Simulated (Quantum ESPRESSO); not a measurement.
# Monolayer CdCl2: surface electronic structure, part 5 of 8

Aim: the bands that angle-resolved photoemission would see on monolayer CdCl2, and the vacuum level. Spin–orbit coupling is left out of the bands unless a step names it.

Quantum ESPRESSO 7.5; DFT, PBEsol, plane waves, ultrasoft GBRV pseudopotentials, scalar-relativistic.

So far. Step 2 (The crystal that the slab is cut from): At this level the gap is 2.90 eV on the k-mesh of the self-consistent run, which can miss the band edges.

## 6. Projected DOS and spectra (continued)

Window up to 9.5 eV. Shell moments, by row:

```csv
element,shell,occupied states an atom,centre of occupied part (eV),rms width of occupied part (eV),centre up to the window's top (eV),rms width up to the window's top (eV)
Cl,3s,1.8,-12.65,2.093,-11.04,5.708
Cl,3p,5.33,-1.372,1.413,-0.6553,2.656
Cd,4d,9.968,-6.055,1.321,-6.03,1.442
Cd,5s,0.6356,-4.921,3.933,1.908,5.397
Cd,5p,1.081,-5.539,5.433,4.377,6.357
```

Recipe: projected DOS times atomic cross section and asymmetry factor (unpolarised light, 90° from the beam), occupied states only, a Lorentzian width of 0.2 eV growing by 0.08 eV per eV of binding energy, and a resolution of 0.2 eV. Each atom is damped by exp[−depth/(λ cos θ)], θ = 75° from the normal, λ from the universal curve. Curves are cut 10 eV under the photon energy, above any shell that the free atom's threshold puts out of reach, or at the lower edge of the window: 11.2 eV at 21.2 eV, 13.7 eV at 100 eV, 13.7 eV at 1486.7 eV and 13.7 eV at 5950 eV. Matrix elements of the solid and inelastic losses aren't modelled, nor non-dipole terms, which matter above 3 keV.

How the area divides among the shells (%):

```csv
shell,21.2 eV,100 eV,1486.7 eV,5950 eV
Cl 3s,0.0,15.4,11.7,28.3
Cl 3p,84.0,62.1,12.2,7.6
Cd 4d,15.7,22.1,74.9,59.3
Cd 5s,0.0,0.3,0.7,3.6
```

Cross sections used, in Mb an electron:

```csv
shell,21.2 eV,100 eV,1486.7 eV,5950 eV
Cl 3s,-,0.13,0.0012,4.5e-5
Cl 3p,2.7,0.15,3.8e-4,4.0e-6
Cd 4d,0.96,0.086,0.0026,3.2e-5
Cd 5s,0.0084,0.020,3.6e-4,2.6e-5
```

## 7. Bands by layer

The bands are solved at chosen points on the fixed potential, and their plane-wave coefficients give each state's share by layer.

File bands.in:

```
&control
  calculation = 'bands'
  prefix = 'pes'
  outdir = './tmp'
  pseudo_dir = './pp'
  verbosity = 'high'
/
&system
  ibrav = 0
  nat = 3
  ntyp = 2
  ecutwfc = 40.0
  ecutrho = 200.0
  occupations = 'smearing'
  nbnd = 21
  smearing = 'fd'
  degauss = 0.00147
/
&electrons
  conv_thr = 1.8e-08
  mixing_beta = 0.3
  electron_maxstep = 120
  mixing_mode = 'local-TF'
  diago_full_acc = .true.
/
ATOMIC_SPECIES
Cl 35.4500 cl_pbesol_v1.4.uspp.F.UPF
Cd 112.4140 cd_pbesol_v1.uspp.F.UPF
CELL_PARAMETERS angstrom
 3.887170260 0.000000000 0.000000000
 -0.000000000 3.887170260 0.000000000
 0.000000000 0.000000000 17.874857450
ATOMIC_POSITIONS crystal
Cl 0.500000000 0.000000000 0.584637160
Cd 0.500000000 0.500000000 0.500000000
Cl 0.000000000 0.500000000 0.415362840
K_POINTS crystal
48
 0.50000000 0.50000000 0.00000000 1
 0.47500000 0.47500000 0.00000000 1
 0.45000000 0.45000000 0.00000000 1
 0.42500000 0.42500000 0.00000000 1
 0.40000000 0.40000000 0.00000000 1
 0.37500000 0.37500000 0.00000000 1
 ! [... 40 more points ...]
 0.50000000 0.42857143 0.00000000 1
 0.50000000 0.46428571 0.00000000 1
```

Started as:

```console
$ OMP_NUM_THREADS=1 mpirun -n 4 pw.x -nk 4 -in bands.in > bands.out
```

The program printed:

```text
[banner, memory and clock lines left out]
Program PWSCF v.7.5 starts

          URL

     Atomic positions and unit cell read from directory:
     ./tmp/pes.save/

     Message from routine setup:
     using ibrav=0 with symmetry is DISCOURAGED, use correct ibrav instead

     G-vector sticks info

     bravais-lattice index     =            0
     lattice parameter (alat)  =       7.3457  a.u.
     unit-cell volume          =    1822.6627 (a.u.)^3
     number of atoms/cell      =            3
     number of atomic types    =            2
     number of electrons       =        26.00
     number of Kohn-Sham states=           21
     kinetic-energy cutoff     =      40.0000  Ry
     charge density cutoff     =     200.0000  Ry
     Exchange-correlation= SLA  PW   PSX  PSC
                           (   1   4  10   8   0   0   0)

     celldm(1)=   7.345687  celldm(2)=   0.000000  celldm(3)=   0.000000
     celldm(4)=   0.000000  celldm(5)=   0.000000  celldm(6)=   0.000000

     crystal axes: (cart. coord. in units of alat)
               a(1) = (   1.000000   0.000000   0.000000 )
               a(2) = (  -0.000000   1.000000   0.000000 )
               a(3) = (   0.000000   0.000000   4.598424 )

     reciprocal axes: (cart. coord. in units 2 pi/alat)
               b(1) = (  1.000000  0.000000 -0.000000 )
               b(2) = (  0.000000  1.000000  0.000000 )
               b(3) = (  0.000000 -0.000000  0.217466 )

     PseudoPot. # 1 for Cl read from file:
     ./pp/cl_pbesol_v1.4.uspp.F.UPF
     Pseudo is Ultrasoft + core correction, Zval =  7.0
     Generated by new atomic code, or converted to UPF format
     Using radial grid of  909 points,  6 beta functions with:
                l(1) =   0
                l(2) =   0
                l(3) =   1
                l(4) =   1
                l(5) =   2
                l(6) =   2
     Q(r) pseudized with  8 coefficients,  rinner =    1.300   1.300   1.300
                                                       1.300   1.300

     PseudoPot. # 2 for Cd read from file:
     ./pp/cd_pbesol_v1.uspp.F.UPF
     Pseudo is Ultrasoft + core correction, Zval = 12.0
     Generated by new atomic code, or converted to UPF format
     Using radial grid of  889 points,  6 beta functions with:
                l(1) =   0
                l(2) =   0
                l(3) =   1
                l(4) =   1
                l(5) =   2
                l(6) =   2
     Q(r) pseudized with  6 coefficients,  rinner =    1.000   1.000   1.000
                                                       1.000   1.000

     atomic species   valence    mass     pseudopotential
     Cl                7.00    35.45000     Cl( 1.00)
     Cd               12.00   112.41400     Cd( 1.00)

      8 Sym. Ops. (no inversion) found

                                    s                        frac. trans.

      isym =  1     identity

 cryst.   s( 1) = (     1          0          0      )
                  (     0          1          0      )
                  (     0          0          1      )

 cart.    s( 1) = (  1.0000000  0.0000000  0.0000000 )
                  (  0.0000000  1.0000000  0.0000000 )
                  (  0.0000000  0.0000000  1.0000000 )

      isym =  2     180 deg rotation - cart. axis [0,0,1]

 cryst.   s( 2) = (    -1          0          0      )
                  (     0         -1          0      )
                  (     0          0          1      )

 cart.    s( 2) = ( -1.0000000  0.0000000  0.0000000 )
                  (  0.0000000 -1.0000000  0.0000000 )
                  (  0.0000000  0.0000000  1.0000000 )

      isym =  3     180 deg rotation - cart. axis [1,1,0]

 cryst.   s( 3) = (     0          1          0      )
                  (     1          0          0      )
                  (     0          0         -1      )

 cart.    s( 3) = (  0.0000000  1.0000000  0.0000000 )
                  (  1.0000000  0.0000000  0.0000000 )
                  (  0.0000000  0.0000000 -1.0000000 )

      isym =  4     180 deg rotation - cart. axis [1,-1,0]

 cryst.   s( 4) = (     0         -1          0      )
                  (    -1          0          0      )
                  (     0          0         -1      )

 cart.    s( 4) = (  0.0000000 -1.0000000  0.0000000 )
                  ( -1.0000000  0.0000000  0.0000000 )
                  (  0.0000000  0.0000000 -1.0000000 )

      isym =  5     inv. 180 deg rotation - cart. axis [0,1,0]

 cryst.   s( 5) = (     1          0          0      )
[...]
cart.    s( 5) = (  1.0000000  0.0000000  0.0000000 )
[...]
isym =  6     inv. 180 deg rotation - cart. axis [1,0,0]

 cryst.   s( 6) = (    -1          0          0      )
[...]
cart.    s( 6) = ( -1.0000000  0.0000000  0.0000000 )
[...]
isym =  7     inv.  90 deg rotation - cart. axis [0,0,-1]

 cryst.   s( 7) = (     0          1          0      )
                  (    -1          0          0      )
                  (     0          0         -1      )

 cart.    s( 7) = (  0.0000000 -1.0000000  0.0000000 )
                  (  1.0000000  0.0000000  0.0000000 )
                  (  0.0000000  0.0000000 -1.0000000 )

      isym =  8     inv.  90 deg rotation - cart. axis [0,0,1]

 cryst.   s( 8) = (     0         -1          0      )
                  (     1          0          0      )
                  (     0          0         -1      )

 cart.    s( 8) = (  0.0000000  1.0000000  0.0000000 )
                  ( -1.0000000  0.0000000  0.0000000 )
                  (  0.0000000  0.0000000 -1.0000000 )

   Cartesian axes

     site n.     atom                  positions (alat units)
         1        Cl     tau(   1) = (   0.5000000   0.0000000   2.6884096  )
         2        Cd     tau(   2) = (   0.5000000   0.5000000   2.2992121  )
         3        Cl     tau(   3) = (   0.0000000   0.5000000   1.9100145  )

   Crystallographic axes

     site n.     atom                  positions (cryst. coord.)
         1        Cl     tau(   1) = (  0.5000000  0.0000000  0.5846372  )
         2        Cd     tau(   2) = (  0.5000000  0.5000000  0.5000000  )
         3        Cl     tau(   3) = (  0.0000000  0.5000000  0.4153628  )

     number of k points=    48  Fermi-Dirac smearing, width (Ry)=  0.0015
                       cart. coord. in units 2pi/alat
        k(    1) = (   0.5000000   0.5000000   0.0000000), wk =   0.0416667
        k(    2) = (   0.4750000   0.4750000   0.0000000), wk =   0.0416667
        k(    3) = (   0.4500000   0.4500000   0.0000000), wk =   0.0416667
        k(    4) = (   0.4250000   0.4250000   0.0000000), wk =   0.0416667
[...]
k(   11) = (   0.2500000   0.2500000   0.0000000), wk =   0.0416667
        k(   12) = (   0.2250000   0.2250000   0.0000000), wk =   0.0416667
        k(   13) = (   0.2000000   0.2000000   0.0000000), wk =   0.0416667
        k(   14) = (   0.1750000   0.1750000   0.0000000), wk =   0.0416667
        k(   15) = (   0.1500000   0.1500000   0.0000000), wk =   0.0416667
        k(   16) = (   0.1250000   0.1250000   0.0000000), wk =   0.0416667
[...]
cryst. coord.
[...]
k(   41) = (   0.5000000   0.2142857   0.0000000), wk =   0.0416667
        k(   42) = (   0.5000000   0.2500000   0.0000000), wk =   0.0416667
        k(   43) = (   0.5000000   0.2857143   0.0000000), wk =   0.0416667
        k(   44) = (   0.5000000   0.3214286   0.0000000), wk =   0.0416667
        k(   45) = (   0.5000000   0.3571429   0.0000000), wk =   0.0416667
        k(   46) = (   0.5000000   0.3928571   0.0000000), wk =   0.0416667
        k(   47) = (   0.5000000   0.4285714   0.0000000), wk =   0.0416667
        k(   48) = (   0.5000000   0.4642857   0.0000000), wk =   0.0416667

     Dense  grid:    87197 G-vectors     FFT dimensions: (  36,  36, 160)

     Smooth grid:    62289 G-vectors     FFT dimensions: (  30,  30, 144)

     Dynamical RAM for                 wfc:       2.50 MB

     Dynamical RAM for     wfc (w. buffer):       2.50 MB

     Dynamical RAM for           str. fact:       2.66 MB

     Dynamical RAM for           local pot:       0.00 MB

     Dynamical RAM for          nlocal pot:       6.42 MB

     Dynamical RAM for                qrad:       2.27 MB

     Dynamical RAM for          rho,v,vnew:       8.74 MB

     Dynamical RAM for           G-vectors:       5.46 MB

     Dynamical RAM for          h,s,v(r/c):       0.08 MB

     Dynamical RAM for          <psi|beta>:       0.02 MB

     Dynamical RAM for                 psi:       4.99 MB

     Dynamical RAM for                hpsi:       4.99 MB

     Dynamical RAM for                spsi:       4.99 MB

     Dynamical RAM for      wfcinit/wfcrot:       5.00 MB

     Dynamical RAM for           addusdens:      63.53 MB

     Check: negative core charge=   -0.000001

     The potential is recalculated from file :
     ./tmp/pes.save/charge-density

     negative rho (up, down):  4.946E-02 0.000E+00
     Starting wfcs are   17 randomized atomic wfcs +    4 random wfcs

     Band Structure Calculation
     Davidson diagonalization with overlap

     Computing kpt #:     1  of    12 on this pool

     Computing kpt #:     2  of    12 on this pool

     Computing kpt #:     3  of    12 on this pool

     Computing kpt #:     4  of    12 on this pool

     Computing kpt #:     5  of    12 on this pool

     Computing kpt #:     6  of    12 on this pool

     Computing kpt #:     7  of    12 on this pool

     Computing kpt #:     8  of    12 on this pool

     Computing kpt #:     9  of    12 on this pool

     Computing kpt #:    10  of    12 on this pool

     Computing kpt #:    11  of    12 on this pool

     Computing kpt #:    12  of    12 on this pool

     ethr =  6.92E-11,  avg # of iterations = 69.4

     End of band structure calculation

          k = 0.5000 0.5000 0.0000 (  7756 PWs)   bands (ev):

   -17.8880 -17.8880 -11.1630 -11.0849 -11.0325 -10.8478 -10.8478  -8.2168
    -6.8279  -6.1039  -6.1039  -5.8727  -5.7627   1.1242   1.8238   1.8238
     4.6102   6.3376   6.3828   6.3828   6.6797

          k = 0.4750 0.4750 0.0000 (  7730 PWs)   bands (ev):

   -17.8900 -17.8887 -11.1611 -11.0896 -11.0371 -10.8481 -10.8466  -8.2109
    -6.8269  -6.1144  -6.1018  -5.8582  -5.7524   1.1171   1.8380   1.8390
     4.6036   6.0551   6.4125   6.5065   6.6054

          k = 0.4500 0.4500 0.0000 (  7766 PWs)   bands (ev):

   -17.8959 -17.8906 -11.1557 -11.1030 -11.0503 -10.8495 -10.8441  -8.1932
    -6.8235  -6.1392  -6.0945  -5.8213  -5.7235   1.0957   1.8800   1.8842
     4.5866   5.7282   6.3521   6.4970   6.5523

          k = 0.4250 0.4250 0.0000 (  7768 PWs)   bands (ev):

   -17.9056 -17.8938 -11.1471 -11.1233 -11.0704 -10.8528 -10.8418  -8.1643
    -6.8168  -6.1679  -6.0793  -5.7725  -5.6799   1.0593   1.9477   1.9575
     4.5661   5.4090   6.0109   6.5979   6.6169

          k = 0.4000 0.4000 0.0000 (  7764 PWs)   bands (ev):

   -17.9188 -17.8982 -11.1481 -11.1366 -11.0941 -10.8590 -10.8418  -8.1252
    -6.8050  -6.1941  -6.0539  -5.7181  -5.6262   1.0069   2.0385   2.0559
     4.5475   5.1025   5.6642   6.4836   6.6378

          k = 0.3750 0.3750 0.0000 (  7780 PWs)   bands (ev):

   -17.9353 -17.9036 -11.1757 -11.1362 -11.1085 -10.8685 -10.8457  -8.0771
    -6.7864  -6.2145  -6.0172  -5.6613  -5.5666   0.9364   2.1487   2.1753
     4.5294   4.8086   5.3425   6.2104   6.3970

          k = 0.3500 0.3500 0.0000 (  7788 PWs)   bands (ev):

   -17.9548 -17.9100 -11.2044 -11.1613 -11.0967 -10.8814 -10.8543  -8.0216
    -6.7590  -6.2270  -5.9693  -5.6036  -5.5042   0.8460   2.2742   2.3100
     4.4921   4.5245   5.0729   5.9551   6.0011

          k = 0.3250 0.3250 0.0000 (  7770 PWs)   bands (ev):

   -17.9766 -17.9171 -11.2331 -11.1916 -11.0785 -10.8974 -10.8681  -7.9603
    -6.7214  -6.2308  -5.9114  -5.5456  -5.4417   0.7341   2.4101   2.4529
     4.2456   4.3881   4.8956   5.6079   5.7465

          k = 0.3000 0.3000 0.0000 (  7792 PWs)   bands (ev):

[...]
3.9661   4.2033   4.8016   5.2393   5.6143

          k = 0.2750 0.2750 0.0000 (  7774 PWs)   bands (ev):

[...]
3.6811   3.9897   4.7140   4.9128   5.5802

          k = 0.2500 0.2500 0.0000 (  7782 PWs)   bands (ev):

[...]
3.3945   3.7851   4.6012   4.6438   5.6264

          k = 0.2250 0.2250 0.0000 (  7783 PWs)   bands (ev):

[...]
3.1548   3.6105   4.4440   4.4769   5.5972

          k = 0.2000 0.2000 0.0000 (  7787 PWs)   bands (ev):

[...]
3.0815   3.4916   4.3198   4.3585   5.4860

          k = 0.1750 0.1750 0.0000 (  7799 PWs)   bands (ev):

[...]
3.0653   3.4567   4.2573   4.2702   5.3826

          k = 0.1500 0.1500 0.0000 (  7799 PWs)   bands (ev):

[...]
3.0325   3.4838   4.1817   4.2840   5.2873

          k = 0.1250 0.1250 0.0000 (  7803 PWs)   bands (ev):

[...]
2.9843   3.5225   4.1395   4.3432   5.2022

[...]
k = 0.5000 0.2143 0.0000 (  7776 PWs)   bands (ev):

[...]
4.2848   4.7955   5.0280   5.3606   5.5406

          k = 0.5000 0.2500 0.0000 (  7774 PWs)   bands (ev):

[...]
4.3108   5.0726   5.1564   5.4910   5.7270

          k = 0.5000 0.2857 0.0000 (  7770 PWs)   bands (ev):

[...]
4.3598   5.2218   5.4360   5.6129   5.8816

          k = 0.5000 0.3214 0.0000 (  7786 PWs)   bands (ev):

[...]
4.4225   5.3567   5.7119   5.7277   6.0343

          k = 0.5000 0.3571 0.0000 (  7766 PWs)   bands (ev):

   -17.9109 -17.9053 -11.1586 -11.1343 -11.0879 -10.8546 -10.8370  -8.1610
    -6.7448  -6.3204  -5.9454  -5.7221  -5.6360   1.0015   2.0034   2.1075
     4.4868   5.5090   5.8081   5.9932   6.2374

          k = 0.5000 0.3929 0.0000 (  7756 PWs)   bands (ev):

   -17.9013 -17.8980 -11.1465 -11.1283 -11.0671 -10.8517 -10.8398  -8.1763
    -6.7948  -6.2449  -6.0053  -5.7750  -5.6850   1.0566   1.9299   1.9834
     4.5417   5.6833   5.9274   6.2363   6.4740

          k = 0.5000 0.4286 0.0000 (  7752 PWs)   bands (ev):

   -17.8940 -17.8926 -11.1555 -11.1045 -11.0496 -10.8495 -10.8433  -8.1954
    -6.8187  -6.1769  -6.0563  -5.8225  -5.7245   1.0947   1.8725   1.8947
     4.5807   5.8821   6.0805   6.4526   6.7337

          k = 0.5000 0.4643 0.0000 (  7736 PWs)   bands (ev):

   -17.8895 -17.8892 -11.1611 -11.0898 -11.0371 -10.8482 -10.8464  -8.2109
    -6.8265  -6.1249  -6.0913  -5.8581  -5.7524   1.1169   1.8362   1.8415
     4.6031   6.1069   6.2598   6.6159   6.6400

     XML data file, pseudopotentials, collected wavefunctions

                                        0.00s GPU  (     928 calls)
```

Run time: 44 s. Hardware: 4 MPI ranks of Arm Neoverse V1, shared host; 2.9 min of CPU time.

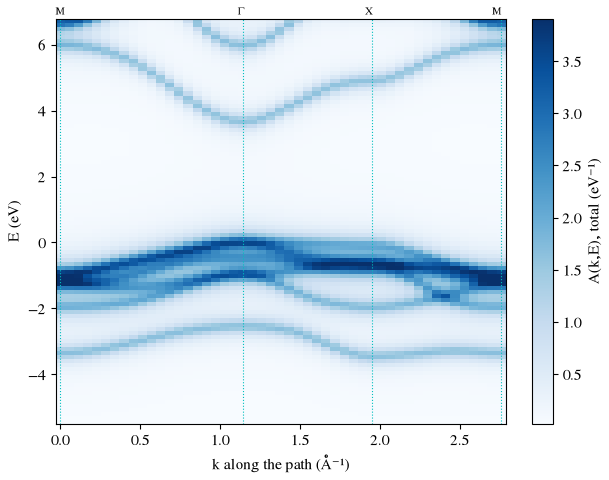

A(k,E), total over k along the path and E. Zero: valence-band maximum.

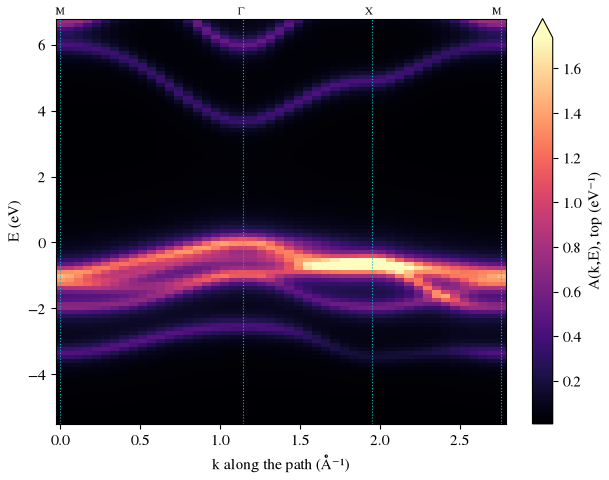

A(k,E), top over k along the path and E. Zero: valence-band maximum.

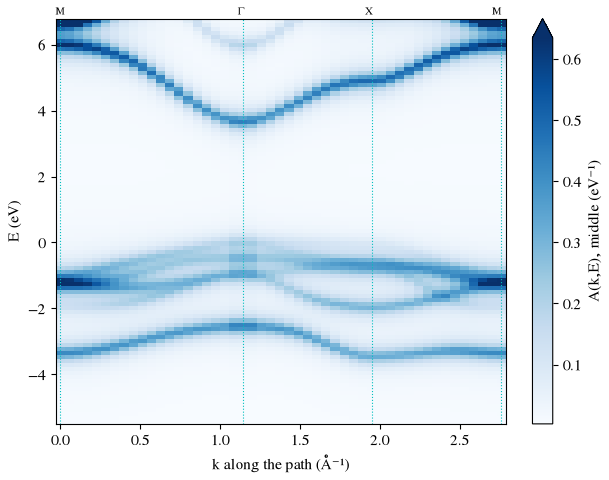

A(k,E), middle over k along the path and E. Zero: valence-band maximum.

Peaks of A(k,E) at the labelled points: for each region the eleven nearest the zero at most, each over 6 % of that point's highest, and the highest may be left out; weight and spread sum the levels within three half widths or 0.3 eV, so near peaks share levels. Peaks of the spectral function, the first 40 of 46 rows:

```csv
point,weight on,E (eV),A (1/eV),weight near the peak,rms spread of levels (eV)
M,total,-3.34,1.673,1,0
M,total,-1.96,1.974,1,0
M,total,-1.2,4.497,4,0.148
M,total,6,1.841,1,0
M,total,6.68,3.303,2,0
M,top,-3.34,0.442,0.26,0
M,top,-1.96,0.717,0.378,0
M,top,-1,1.473,1.301,0.148
M,top,6,0.421,0.227,0
M,top,6.68,0.778,0.472,0
M,middle,-3.34,0.414,0.255,0
M,middle,-1.92,0.146,0.051,0
M,middle,-1.22,0.742,0.522,0.104
M,middle,6,0.644,0.363,0
M,middle,6.68,0.904,0.541,0
Γ,total,-2.54,1.678,1,0
Γ,total,-0.96,3.566,3,0.236
Γ,total,-0.46,2.557,5,0.43
Γ,total,0,3.587,3,0.217
Γ,total,3.68,1.632,1,0
Γ,total,5.98,1.661,1,0
Γ,top,-2.54,0.43,0.252,0
Γ,top,-0.96,1.206,0.966,0.228
Γ,top,-0.44,0.801,1.732,0.439
Γ,top,0,1.34,1.05,0.205
Γ,top,3.68,0.34,0.205,0
Γ,top,5.98,0.51,0.31,0
Γ,middle,-2.54,0.448,0.276,0
Γ,middle,-0.96,0.365,0.35,0.248
Γ,middle,-0.46,0.316,0.456,0.382
Γ,middle,-0.02,0.226,0.257,0.227
Γ,middle,3.68,0.445,0.277,0
Γ,middle,5.98,0.19,0.117,0
X,total,-3.44,1.65,1,0
X,total,-1.96,1.752,1,0
X,total,-0.66,4.09,4,0.277
X,total,-0.1,2.137,3,0.258
X,total,4.9,1.614,1,0
X,top,-3.44,0.183,0.101,0
X,top,-1.96,0.593,0.333,0
```

States with weight above 0.08 nearest the zero at M of the zone, within the window kept, -3.4 to 6.8 eV (levels that the program groups as degenerate share a row):

```csv
E (eV),"weight, total","weight, top","weight, middle"
-3.35,1.00,0.26,0.26
-1.96,1.00,0.38,0.05
-1.24,2.00,0.53,0.42
-1.01,1.00,0.37,0.07
-0.90,1.00,0.40,0.03
5.99,1.00,0.23,0.36
6.69,2.00,0.47,0.54
```

States with weight above 0.08 nearest the zero at Γ of the zone, within the window kept, -3.4 to 6.8 eV (levels that the program groups as degenerate share a row):

```csv
E (eV),"weight, total","weight, top","weight, middle"
-2.54,1.00,0.25,0.28
-0.96,2.00,0.68,0.20
-0.46,1.00,0.28,0.15
0.00,2.00,0.77,0.11
3.68,1.00,0.20,0.28
5.99,1.00,0.31,0.12
```

States with weight above 0.08 nearest the zero at X of the zone, within the window kept, -3.4 to 6.8 eV (levels that the program groups as degenerate share a row):

```csv
E (eV),"weight, total","weight, top","weight, middle"
-3.45,1.00,0.10,0.20
-1.97,1.00,0.33,0.18
-0.82,1.00,0.46,0.12
-0.67,1.00,0.42,0.09
-0.56,1.00,0.74,0.08
-0.08,1.00,0.00,0.04
4.89,1.00,0.25,0.31
```

(Continued in part 6 of 8.)

[Logs are printed without paths, hosts, clocks, repeated set-up lines and the standing remarks that a program may print on its own settings, such as how far it seeks lower states.]

[Hosts, paths, dates, database ids (printed as entryN), source tags and the programs' standing remarks are cut or masked in the printed files.]

[Maps of the electrostatic potential energy from the unnamed code leave out the sawtooth potential of an applied field or a dipole correction, so their vacuum need not be flat; work functions include it.]
